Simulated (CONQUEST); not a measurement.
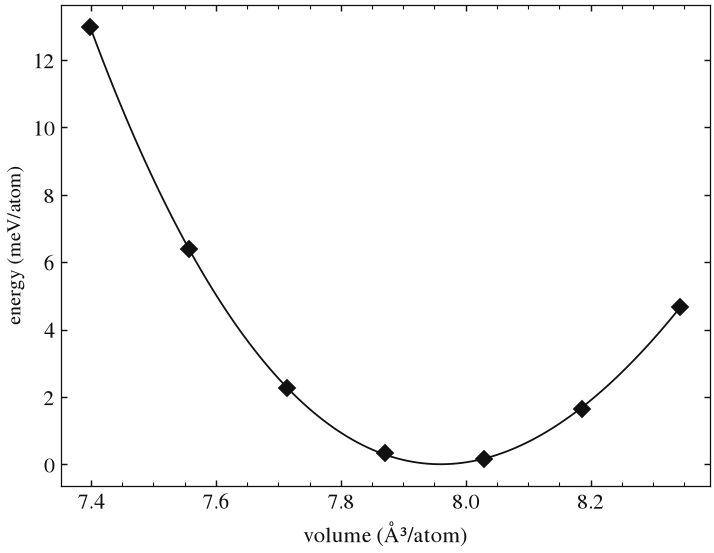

Plotted: energy against volume for Be, space group Im-3m (No. 229).

Starting cell:
```
CELL_PARAMETERS angstrom
2.50624 0.00000 0.00000
0.00000 2.50624 0.00000
0.00000 0.00000 2.50624
ATOMIC_POSITIONS crystal
Be 0.00000 0.00000 0.00000
Be 0.50000 0.50000 0.50000
```

How it was computed, with CONQUEST 1.3: DFT in numerical atomic orbitals with pseudopotentials, no spin polarisation; energies at scaled volumes of the given cell, shape and fractions fixed, counted from the fit's minimum, third-order Birch-Murnaghan fit. Level: PBE.

- k mesh: 11×11×11
- occupations: Fermi–Dirac
- smearing width: 0.05 eV
- potentials: PseudoDojo NC PBE
- program settings: basis DZP, grid points 24,24,24

From this curve and the settings, what does the calculation give for the pressure at the same points?

The pressure falls from 8.26 GPa at volume 7.3989 Å³/atom to −3.55 GPa at 8.3434 Å³/atom, and changes sign near 7.96 Å³/atom.

```csv
volume (Å³/atom),pressure (GPa)
7.3989,8.26
7.5563,5.23
7.7137,3.02
7.8712,0.93
8.0286,-0.74
8.1860,-2.30
8.3434,-3.55
```

The PBE equation of state behind this took 2.8 min of wall time on one thread of Intel Xeon Platinum 8488C (Sapphire Rapids). The host was shared with other jobs.
